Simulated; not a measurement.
# SrAg5: a trial structure relaxed, part 2 of 3

Where does SrAg5 go from the start given, structure reported for this formula (P6/mmm, No. 191)?

DFT PBE, scalar-relativistic, plane waves, PAW. The steps go on from the part before.

## Step 3: The relaxation

Contents of input.yaml:

```yaml
crystal:
  lattice:
    - [5.6749981959, 0.0, 0.0]
    - [-2.8374990979, 4.914692604, 0.0]
    - [0.0, 0.0, 4.619]
  atoms:
    - { symbol: Sr, position: [0.0, 0.0, 0.0] }
    - { symbol: Ag, position: [0.3333333333, 0.6666666667, 0.0] }
    - { symbol: Ag, position: [0.6666666667, 0.3333333333, 0.0] }
    - { symbol: Ag, position: [0.5, 0.0, 0.5] }
    - { symbol: Ag, position: [0.5, 0.5, 0.5] }
    - { symbol: Ag, position: [0.0, 0.5, 0.5] }
basis:
  ecutwfc: 420
kpoints:
  mp_grid: { grid: [12, 12, 8] }
hamiltonian:
  xc: pbe
scf:
  occupations: { method: gaussian, width: 0.1 }
output:
  forces: true
  stress: true
  eigenvalues: true
  write_density: true
  write_potential: true
  elf: true
  volumetric_format: npy
relax:
  adjacent_minimum: "off"
  f_tol: 0.01
  max_steps: 80
  cell: { stress_tol: 0.05 }
```

The run is started by

```bash
dft run input.yaml --threads 1 --pin off --max-ram 2560MiB --backend cpu --events-out ev --progress --plain --runs-dir out
```

What it wrote:

```text
Warning: RAYON_NUM_THREADS=1 ignored (pool sized by the plan → 1); use --threads N
Engine: dft, aarch64-unknown-linux-gnu
Pseudopotentials: kind: paw
Pseudopotential: Sr, paw, valence charge 10, recommended cutoff 420 eV (normal), Sr.paw
Pseudopotential: Ag, paw, valence charge 19, recommended cutoff 420 eV (normal), Ag.paw
Functional definition: PBE
  parameter kappa = 0.804
  parameter beta = 0.06672455060314922
  exchange = pbe_x(kappa = kappa, mu = beta*pi^2/3)
  correlation = pbe_c(beta = beta)
Crystal: 6 atoms, lattice volume = 128.828 Å³
Basis set: ecut = 420 eV, 2535 PW (Γ), exchange–correlation on 80×80×64 points (8 copies of the dense FFT grid, shifted against one another)
Bands: 63, of which v1, the nominal top of the filled ones, is band 53 counted from 1 (52 counted from 0)
Symmetry: 24 space group operations
Space group: P6/mmm (ITA 191), of the structure as read, at distance tolerance 5.1e-5 Å
k-points: 95 of 1152
Non-local potential: Sr, projectors of the file, l = 0: 3, l = 1: 2, l = 2: 2
Non-local potential: Ag, projectors of the file, l = 0: 3, l = 1: 2, l = 2: 2, l = 3: 1
PAW form: soft (Blöchl's): semilocal exchange-correlation on the pseudo side does not see the compensation charge
PAW one-centre angular grid: Sr, 110 points (default); XC on 64 Gauss nodes
PAW one-centre angular grid: Ag, 590 points (default); XC on 64 Gauss nodes
Initial density: superposition of atomic densities (neutral atoms: chi_scale 0, normalization atom), corrected by the library's trained network
Initial wavefunctions: pseudopotential atomic-orbital guess
Functional: x = pbe(κ = 0.804, μ = 0.2195149727645171), c = pbe(β = 0.06672455060314922)
SCF iter   1: F=—  HF=-41498.146952 eV  |F-HF|=—  |Δ(HF+E_count)|=         —  Δρ=1.85e-3  dr2=1.31e-2  ethr=1.77e-3  ⟨swp⟩=8.0  Hψ=25088  notcnv=0  defer=60
preconditioner: auto → LDOS  [metal: Δε(μ)=0.037 eV  Ē_g=9.621 eV  σ=0.100 eV  W_gap=0.20  n_scr=44 (ndim 8)  ℏωp=26.0 eV  f_vac=0.017  D(μ)=2.08/eV (n_scr^D=8)  β→1.0]
SCF iter   2: F=—  HF=-41498.150966 eV  |F-HF|=—  |Δ(HF+E_count)|=   4.01e-3  Δρ=1.29e-3  dr2=3.12e-3  ethr=1.25e-5  ⟨swp⟩=2.0  Hψ=9671  notcnv=0  defer=93
SCF iter   3: F=—  HF=-41498.150324 eV  |F-HF|=—  |Δ(HF+E_count)|=   6.42e-4  Δρ=5.73e-4  dr2=3.78e-4  ethr=2.98e-6  ⟨swp⟩=2.0  Hψ=8928  notcnv=0  defer=93
SCF iter   4: F=—  HF=-41498.150230 eV  |F-HF|=—  |Δ(HF+E_count)|=   9.39e-5  Δρ=1.39e-4  dr2=4.22e-5  ethr=3.60e-7  ⟨swp⟩=2.0  Hψ=9540  notcnv=0  defer=93
SCF iter   5: F=—  HF=-41498.150220 eV  |F-HF|=—  |Δ(HF+E_count)|=   9.57e-6  Δρ=2.60e-5  dr2=1.18e-6  ethr=4.02e-8  ⟨swp⟩=2.0  Hψ=8642  notcnv=0  defer=93
SCF iter   6: F=—  HF=-41498.150221 eV  |F-HF|=—  |Δ(HF+E_count)|=   3.39e-7  Δρ=1.07e-5  dr2=2.97e-7  ethr=1.12e-9  ⟨swp⟩=2.0  Hψ=8511  notcnv=0  defer=93
SCF iter   7: F=—  HF=-41498.150221 eV  |F-HF|=—  |Δ(HF+E_count)|=   5.24e-8  Δρ=1.28e-5  dr2=2.51e-7  ethr=9.52e-11  ⟨swp⟩=14.8  Hψ=46081  notcnv=0
SCF iter   8: F=-41498.150221 eV  HF=-41498.150221 eV  |F-HF|=1.98e-9  |Δ(HF+E_count)|=   6.46e-8  Δρ=1.42e-6  dr2=5.57e-9  ethr=9.52e-11  ⟨swp⟩=7.1  Hψ=41107  notcnv=0
SCF 1 converged in 8 iterations: F = -41498.150221 eV  dr2 = 5.57e-9
relax step   1: F+E_penalty+E_count = -41498.15022059 eV  Δ(F+E_penalty+E_count) = +0.000e0 eV  max|allowed force component| = 5.204e-18 eV/Å  Δτ_max = 0.0000 Å  P = +2.639 GPa  Ω = 128.828 Å³  (8 SCF iters, dr2 threshold 1.00e-7 eV, accepted)
Crystal: 6 atoms, lattice volume = 136.423 Å³
Basis set: ecut = 420 eV, 2667 PW (Γ), exchange–correlation on 80×80×64 points (8 copies of the dense FFT grid, shifted against one another)
Initial density: handed on by an earlier stage of this run
Initial wavefunctions: those handed on with the density
iter 1 solved again at ethr=9.85e-5 eV; its pass at ethr=3.10e-3 eV (dr2=1.03e-1 eV) is discarded
SCF iter   1: F=—  HF=-41498.208753 eV  |F-HF|=—  |Δ(HF+E_count)|=         —  Δρ=6.62e-3  dr2=1.06e-1  ethr=9.85e-5  ⟨swp⟩=1.7  Hψ=24535  notcnv=0
preconditioner: auto → LDOS  [metal: Δε(μ)=0.030 eV  Ē_g=9.430 eV  σ=0.100 eV  W_gap=0.17  n_scr=44 (ndim 8)  ℏωp=25.2 eV  f_vac=0.025  D(μ)=2.11/eV (n_scr^D=8)  β→1.0]
SCF iter   2: F=—  HF=-41498.208587 eV  |F-HF|=—  |Δ(HF+E_count)|=   1.66e-4  Δρ=9.90e-3  dr2=1.12e-1  ethr=9.85e-5  ⟨swp⟩=2.3  Hψ=11562  notcnv=0
SCF iter   3: F=—  HF=-41498.179168 eV  |F-HF|=—  |Δ(HF+E_count)|=   2.94e-2  Δρ=1.59e-3  dr2=2.63e-3  ethr=9.85e-5  ⟨swp⟩=2.0  Hψ=9378  notcnv=0  defer=1
SCF iter   4: F=—  HF=-41498.178583 eV  |F-HF|=—  |Δ(HF+E_count)|=   5.85e-4  Δρ=3.15e-4  dr2=1.24e-4  ethr=2.50e-6  ⟨swp⟩=2.0  Hψ=10415  notcnv=0  defer=1
SCF iter   5: F=—  HF=-41498.178523 eV  |F-HF|=—  |Δ(HF+E_count)|=   6.02e-5  Δρ=1.80e-4  dr2=3.96e-5  ethr=1.19e-7  ⟨swp⟩=2.0  Hψ=10611  notcnv=0  defer=1
SCF iter   6: F=—  HF=-41498.178515 eV  |F-HF|=—  |Δ(HF+E_count)|=   8.50e-6  Δρ=4.38e-5  dr2=2.49e-6  ethr=3.77e-8  ⟨swp⟩=2.0  Hψ=7824  notcnv=0  defer=1
SCF iter   7: F=-41498.178514 eV  HF=-41498.178514 eV  |F-HF|=2.30e-8  |Δ(HF+E_count)|=   3.45e-7  Δρ=5.94e-6  dr2=4.76e-8  ethr=5.71e-10  ⟨swp⟩=14.6  Hψ=47399  notcnv=0
SCF 2 converged in 7 iterations: F = -41498.178514 eV  dr2 = 4.76e-8
relax step   2: F+E_penalty+E_count = -41498.17851426 eV  Δ(F+E_penalty+E_count) = -2.829e-2 eV  max|allowed force component| = 1.662e-18 eV/Å  Δτ_max = 0.0000 Å  P = -1.131 GPa  Ω = 136.423 Å³  energy of the carried Pulay correction = -2.176e-3 eV  (7 SCF iters, dr2 threshold 6.00e-7 eV, accepted)
Crystal: 6 atoms, lattice volume = 134.053 Å³
iter 1 solved again at ethr=9.62e-6 eV; its pass at ethr=3.10e-3 eV (dr2=1.01e-2 eV) is discarded
SCF iter   1: F=—  HF=-41498.191134 eV  |F-HF|=—  |Δ(HF+E_count)|=         —  Δρ=2.03e-3  dr2=9.64e-3  ethr=9.62e-6  ⟨swp⟩=1.4  Hψ=24953  notcnv=0
preconditioner: auto → LDOS  [metal: Δε(μ)=0.034 eV  Ē_g=9.352 eV  σ=0.100 eV  W_gap=0.19  n_scr=44 (ndim 8)  ℏωp=25.5 eV  f_vac=0.024  D(μ)=2.18/eV (n_scr^D=8)  β→1.0]
SCF iter   2: F=—  HF=-41498.191105 eV  |F-HF|=—  |Δ(HF+E_count)|=   2.96e-5  Δρ=2.96e-3  dr2=9.75e-3  ethr=9.18e-6  ⟨swp⟩=2.0  Hψ=10458  notcnv=0
SCF iter   3: F=—  HF=-41498.188506 eV  |F-HF|=—  |Δ(HF+E_count)|=   2.60e-3  Δρ=4.74e-4  dr2=2.34e-4  ethr=9.18e-6  ⟨swp⟩=2.0  Hψ=8486  notcnv=0
SCF iter   4: F=—  HF=-41498.188430 eV  |F-HF|=—  |Δ(HF+E_count)|=   7.57e-5  Δρ=1.15e-4  dr2=1.67e-5  ethr=2.23e-7  ⟨swp⟩=2.0  Hψ=10775  notcnv=0
SCF iter   5: F=—  HF=-41498.188428 eV  |F-HF|=—  |Δ(HF+E_count)|=   2.73e-6  Δρ=4.81e-5  dr2=2.86e-6  ethr=1.59e-8  ⟨swp⟩=2.0  Hψ=10967  notcnv=0
SCF iter   6: F=-41498.188427 eV  HF=-41498.188427 eV  |F-HF|=1.00e-7  |Δ(HF+E_count)|=   5.27e-7  Δρ=1.14e-5  dr2=1.72e-7  ethr=5.71e-10  ⟨swp⟩=11.8  Hψ=44762  notcnv=0
SCF 3 converged in 6 iterations: F = -41498.188427 eV  dr2 = 1.72e-7
relax step   3: F+E_penalty+E_count = -41498.18842708 eV  Δ(F+E_penalty+E_count) = -9.913e-3 eV  max|allowed force component| = 4.626e-18 eV/Å  Δτ_max = 0.0000 Å  P = -0.097 GPa  Ω = 134.053 Å³  energy of the carried Pulay correction = -1.510e-3 eV  (6 SCF iters, dr2 threshold 6.00e-7 eV, accepted)
Crystal: 6 atoms, lattice volume = 133.850 Å³
iter 1 solved again at ethr=4.94e-8 eV; its pass at ethr=3.10e-3 eV (dr2=5.19e-5 eV) is discarded
SCF iter   1: F=—  HF=-41498.188597 eV  |F-HF|=—  |Δ(HF+E_count)|=         —  Δρ=1.76e-4  dr2=7.33e-5  ethr=4.94e-8  ⟨swp⟩=2.1  Hψ=23355  notcnv=0
preconditioner: auto → LDOS  [metal: Δε(μ)=0.026 eV  Ē_g=9.394 eV  σ=0.100 eV  W_gap=0.14  n_scr=44 (ndim 8)  ℏωp=25.5 eV  f_vac=0.024  D(μ)=2.15/eV (n_scr^D=8)  β→1.0]
SCF iter   2: F=—  HF=-41498.188576 eV  |F-HF|=—  |Δ(HF+E_count)|=   2.05e-5  Δρ=2.63e-4  dr2=7.72e-5  ethr=4.94e-8  ⟨swp⟩=2.0  Hψ=10984  notcnv=0
SCF iter   3: F=—  HF=-41498.188548 eV  |F-HF|=—  |Δ(HF+E_count)|=   2.85e-5  Δρ=6.65e-5  dr2=4.93e-6  ethr=4.94e-8  ⟨swp⟩=2.0  Hψ=10967  notcnv=0
SCF iter   4: F=—  HF=-41498.188549 eV  |F-HF|=—  |Δ(HF+E_count)|=   8.45e-7  Δρ=1.12e-5  dr2=1.60e-7  ethr=4.70e-9  ⟨swp⟩=2.0  Hψ=10003  notcnv=0
SCF iter   5: F=-41498.188549 eV  HF=-41498.188549 eV  |F-HF|=2.20e-8  |Δ(HF+E_count)|=   2.99e-8  Δρ=4.62e-6  dr2=2.68e-8  ethr=3.12e-11  ⟨swp⟩=9.5  Hψ=39352  notcnv=0
SCF 4 converged in 5 iterations: F = -41498.188549 eV  dr2 = 2.68e-8
relax step   4: F+E_penalty+E_count = -41498.18854869 eV  Δ(F+E_penalty+E_count) = -1.216e-4 eV  max|allowed force component| = 5.686e-18 eV/Å  Δτ_max = 0.0000 Å  P = -0.002 GPa  Ω = 133.850 Å³  energy of the carried Pulay correction = -1.453e-3 eV  (5 SCF iters, dr2 threshold 3.28e-8 eV, accepted)
Initial wavefunctions: pseudopotential atomic-orbital guess (no wavefunctions were taken with the density)
iter 1 solved again at ethr=3.18e-6 eV; its pass at ethr=3.10e-3 eV (dr2=3.34e-3 eV) is discarded
SCF iter   1: F=—  HF=-41498.189855 eV  |F-HF|=—  |Δ(HF+E_count)|=         —  Δρ=9.97e-5  dr2=1.96e-6  ethr=3.18e-6  ⟨swp⟩=3.1  Hψ=38048  notcnv=0
eigensolver tolerance schedule: the retry pair's looser diagonalisation over-reported the residual by 1702.85 of it (diagonalisation noise at an unbounded share of the residual, at the tolerance the schedule requests for it); recorded, not acted on — ethr = c·dr2/N_el stays at c = 1.0e-1
preconditioner: auto → LDOS  [metal: Δε(μ)=0.026 eV  Ē_g=9.397 eV  σ=0.100 eV  W_gap=0.15  n_scr=44 (ndim 8)  ℏωp=25.5 eV  f_vac=0.024  D(μ)=2.15/eV (n_scr^D=8)  β→1.0]
SCF iter   2: F=—  HF=-41498.189850 eV  |F-HF|=—  |Δ(HF+E_count)|=   5.06e-6  Δρ=4.30e-5  dr2=1.71e-6  ethr=1.87e-9  ⟨swp⟩=3.2  Hψ=14230  notcnv=0
SCF iter   3: F=—  HF=-41498.189849 eV  |F-HF|=—  |Δ(HF+E_count)|=   5.23e-7  Δρ=1.90e-5  dr2=3.93e-7  ethr=1.63e-9  ⟨swp⟩=2.0  Hψ=10967  notcnv=0
SCF iter   4: F=—  HF=-41498.189849 eV  |F-HF|=—  |Δ(HF+E_count)|=   1.36e-8  Δρ=5.35e-6  dr2=3.09e-8  ethr=3.75e-10  ⟨swp⟩=2.0  Hψ=8132  notcnv=0
SCF iter   5: F=—  HF=-41498.189849 eV  |F-HF|=—  |Δ(HF+E_count)|=   1.30e-9  Δρ=1.09e-6  dr2=1.27e-9  ethr=2.94e-11  ⟨swp⟩=2.0  Hψ=8553  notcnv=0
SCF iter   6: F=-41498.189849 eV  HF=-41498.189849 eV  |F-HF|=7.28e-12  |Δ(HF+E_count)|=  2.98e-10  Δρ=7.02e-8  dr2=6.09e-12  ethr=1.00e-12  ⟨swp⟩=5.9  Hψ=33879  notcnv=0
SCF 5 converged in 6 iterations: F = -41498.189849 eV  dr2 = 6.09e-12
relax step   5: F+E_penalty+E_count = -41498.18984926 eV  Δ(F+E_penalty+E_count) = -1.301e-3 eV  max|allowed force component| = 6.457e-18 eV/Å  Δτ_max = 0.0000 Å  P = -0.013 GPa  Ω = 133.850 Å³  stress off target by 1.65e-2 GPa  SCF on the basis re-selected at this cell (its energy is not comparable with the rows above)  (6 SCF iters)
basis re-selected at this cell: Δ(F+E_penalty+E_count) = -1.301e-3 eV, ΔP = -0.011 GPa vs the last step (what re-selecting the basis moved, of the pressure what is left beyond the Pulay correction that the steps carried, after the strain that the cell walked since its last selection, with what the two solves' SCF thresholds leave and, on support functions, any second-order correction that the steps lacked; it is no measure of the basis error at this ecutwfc). This SCF's stress stands 1.65e-2 GPa from its target on what of the cell is left free (relax.cell.stress_tol is 5.00e-2 GPa) and its largest allowed force component is 6.46e-18 eV/Å (relax.f_tol is 1.00e-2 eV/Å): within both
SCF converged after 6 iterations
Free energy (F): -41498.189849 eV
Harris-Foulkes:  -41498.189849 eV  (|F-HF|=7.28e-12)
Internal energy: -41498.179096 eV  (E = F + TS)
E sigma→0 (E₀):  -41498.184472 eV
Entropy (-TS):   -0.010754 eV (-1.792 meV/atom)
Fermi energy:    13.123851 eV
--- Per-component energies (eV) ---
  E_band       = -1633.447746
  E_kinetic    = 2879.579969
  E_local      = -15508.459693  (includes V_loc(G=0)·N_el)
  E_nonlocal   = 599.696440
  E_hartree    = 6914.133865
  E_xc         = -1097.202267
  E_vxc        = -1335.747036  (∫ρ·V_xc dr)
  E_paw        = -22203.298690  (= ΣΔE_a)
  E_vpaw       = -2096.786747  (= ΣTr[D̂ρ^β])
  E_aug_tail   = 0.001587  (compensation charges beyond the density's cutoff)
  E_ewald      = -13082.630307
  E_smearing   = -0.010754  (= −TS)
  E_closure    = 0.000000  (closes the sum)
  Σ components = -41498.189849   (vs F -41498.189849, Δ=0.00e0)
--- Forces (eV/Å), atoms counted from 1 ---
  atom   1  Sr     0.00000000     0.00000000    -0.00000000
  atom   2  Ag    -0.00000000     0.00000000     0.00000000
  atom   3  Ag     0.00000000    -0.00000000    -0.00000000
  atom   4  Ag     0.00000000     0.00000000     0.00000000
  atom   5  Ag    -0.00000000    -0.00000000     0.00000000
  atom   6  Ag     0.00000000     0.00000000    -0.00000000
  max |Σ_I F_I| component: 2.89e-18 eV/Å
--- Stress (GPa, compression-positive) ---
       -0.010719       0.000000       0.000000
        0.000000      -0.010719       0.000000
        0.000000       0.000000      -0.016463
  P = ⅓ Tr σ = -0.0126 GPa (-0.126 kbar)
--- Band table (eV; the first three rows and the last of 95) ---
  k-point 0: bands = ["-79.0007", "-78.9990", "-78.9257", "-78.9172", "-78.9172", "-42.5080", "-42.4831", "-42.4831", "-42.4792", "-42.4792", "-42.4605", "-42.4593", "-42.4213", "-42.4213", "-42.3868", "-42.3868", "-42.3694", "-42.3513", "-42.3392", "-42.3392", "-22.8024", "-4.8159", "-4.8132", "-4.8132", "6.0523", "7.0725", "7.5559", "7.5559", "7.6448", "7.6448", "7.6999", "8.0004", "8.0284", "8.0284", "8.3842", "8.3842", "8.4417", "8.6531", "8.6531", "8.9055", "8.9669", "8.9669", "9.2092", "9.2990", "9.2990", "9.4652", "9.4652", "10.1293", "10.1293", "10.1992", "12.7717", "13.5697", "13.5697", "13.7887", "14.6027", "14.6027", "14.7463", "17.2484", "17.2484", "17.9618", "19.1762", "19.1762", "20.6266"]
  k-point 1: bands = ["-79.0006", "-78.9990", "-78.9258", "-78.9172", "-78.9172", "-42.5030", "-42.4856", "-42.4856", "-42.4821", "-42.4783", "-42.4783", "-42.4377", "-42.4218", "-42.4218", "-42.3843", "-42.3843", "-42.3694", "-42.3563", "-42.3395", "-42.3395", "-22.8022", "-4.8227", "-4.8128", "-4.8128", "6.1599", "7.1475", "7.4587", "7.6131", "7.6131", "7.6489", "7.6489", "7.8807", "7.8807", "8.0202", "8.5070", "8.5070", "8.5569", "8.5569", "8.7406", "8.8475", "9.0828", "9.0828", "9.2060", "9.3173", "9.3173", "9.5285", "9.5285", "10.0084", "10.0084", "10.1993", "12.7946", "12.8351", "13.5560", "13.5560", "14.5284", "14.5284", "15.3564", "17.4261", "17.4261", "18.5641", "18.8127", "18.8127", "19.5771"]
  k-point 2: bands = ["-79.0003", "-78.9990", "-78.9261", "-78.9172", "-78.9172", "-42.5009", "-42.4911", "-42.4911", "-42.4894", "-42.4761", "-42.4761", "-42.4232", "-42.4232", "-42.4187", "-42.3788", "-42.3788", "-42.3702", "-42.3694", "-42.3404", "-42.3404", "-22.8017", "-4.8390", "-4.8118", "-4.8118", "6.4423", "7.1265", "7.3863", "7.5417", "7.5417", "7.7663", "7.7663", "7.8335", "7.8335", "8.0684", "8.4444", "8.4444", "8.5778", "8.5778", "8.7013", "9.1983", "9.2133", "9.2376", "9.2376", "9.3411", "9.3411", "9.7164", "9.7164", "9.7458", "9.7458", "10.1994", "11.3638", "13.0280", "13.5161", "13.5161", "14.3553", "14.3553", "16.0903", "17.8936", "17.8936", "18.0771", "18.0771", "18.1928", "19.5398"]
  k-point 94: bands = ["-78.9994", "-78.9994", "-78.9219", "-78.9219", "-78.9172", "-42.4988", "-42.4867", "-42.4867", "-42.4834", "-42.4834", "-42.4718", "-42.4119", "-42.4014", "-42.4014", "-42.3839", "-42.3839", "-42.3739", "-42.3739", "-42.3719", "-42.3552", "-22.8008", "-4.8589", "-4.8139", "-4.8139", "7.4549", "7.4549", "7.5771", "7.7101", "7.7474", "7.7474", "7.8260", "8.0946", "8.0946", "8.1601", "8.1601", "8.4966", "8.4966", "8.7623", "8.9161", "8.9161", "8.9340", "9.0868", "9.1489", "9.2709", "9.3341", "9.3341", "9.5864", "9.5864", "9.6405", "10.5794", "10.5794", "11.6231", "11.6231", "13.0267", "13.1000", "16.6788", "16.6788", "16.6811", "16.6811", "17.9345", "19.3003", "20.3770", "20.5141"]
--- Relaxed structure (4 steps of the walk, 4 accepted, 1 SCFs on fresh bases) ---
  F+E_penalty+E_count = -41498.18984926 eV   max|allowed force component| = 6.457e-18 eV/Å   (the final SCF, on the basis selected at the relaxed cell)
  cell:  # Å, volume = 133.8496 Å³
    - [5.746304027577608, -2.923041568113935e-11, 0.0]
    - [-2.87315201376349, 4.97644526576566, 0.0]
    - [0.0, 0.0, 4.680684679027547]
  atoms:
    - { symbol: Sr, position: [-1.6574945523840585e-35, -5.552422196142537e-35, 0.0] }
    - { symbol: Ag, position: [0.3333333333333332, 0.6666666666666665, 0.0] }
    - { symbol: Ag, position: [0.6666666666666667, 0.3333333333333332, 0.0] }
    - { symbol: Ag, position: [0.49999999999999994, 0.0, 0.5] }
    - { symbol: Ag, position: [0.4999999999999999, 0.49999999999999983, 0.5] }
    - { symbol: Ag, position: [0.0, 0.49999999999999994, 0.5] }
```

Wall time 4.6 min (1 thread of Arm Neoverse V1, shared host); peak memory 0.76 GiB.

Step by step:

```csv
step,energy from step 1 (eV/cell),largest force component (eV/Å),pressure (GPa),volume (Å³)
1,0.0000,0.0000,2.64,128.83
2,-0.0283,0.0000,-1.13,136.42
3,-0.0382,0.0000,-0.10,134.05
4,-0.0383,0.0000,0.00,133.85
5,-0.0396,0.0000,-0.01,133.85
```

Step 1 is the start. Step 5 repeats the geometry before it on a plane-wave basis chosen anew for that cell, so its energy need not be comparable with the rows above.

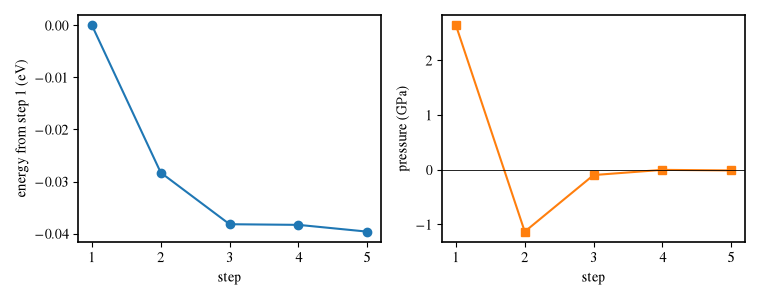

Energy and pressure along the relaxation.

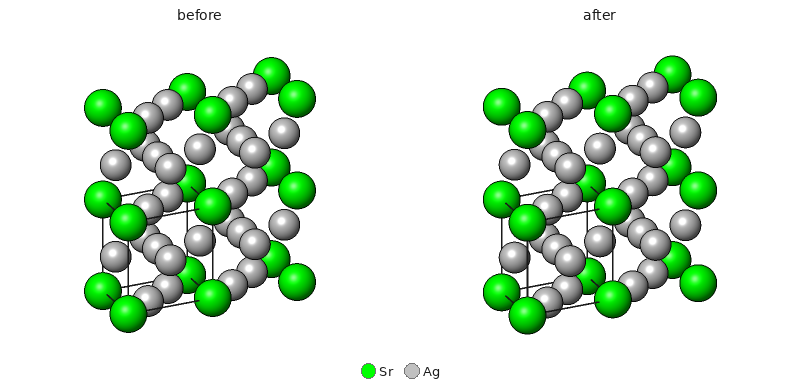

The structure before (left) and after (right) the relaxation, drawn at the same scale. The change is too small to see at this scale.

|  | before | after | change |
| --- | --- | --- | --- |
| a (Å) | 5.675 | 5.746 | +1.3 % |
| b (Å) | 5.675 | 5.746 | +1.3 % |
| c (Å) | 4.619 | 4.681 | +1.3 % |
| volume (Å³/atom) | 21.47 | 22.31 | +3.9 % |
| shortest distance (Å) | 2.832 | 2.869 | +1.3 % |
| space group (0.01 Å) | P6/mmm | P6/mmm | same |

The run keeps the 24 symmetry operations of the start, so it could not have lowered the symmetry.

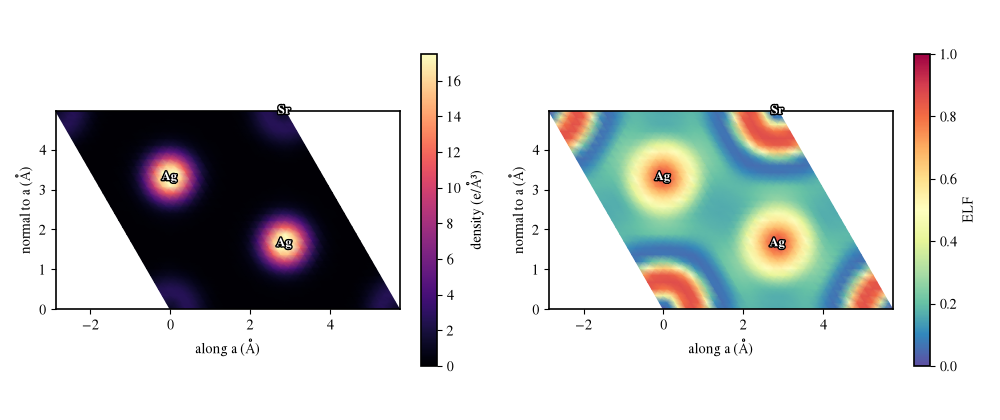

Density (left) and ELF (right) in a lattice plane of the grid's cell (edges 5.75 and 5.75 Å, at 0.000 of the third edge), which holds Sr and Ag. Only atoms in the plane are labelled; the density scale stops at 17.50 e/Å³. Both are smooth fields of the valence electrons: close to the nuclei they are not physical.

[end of part 2 of 3]
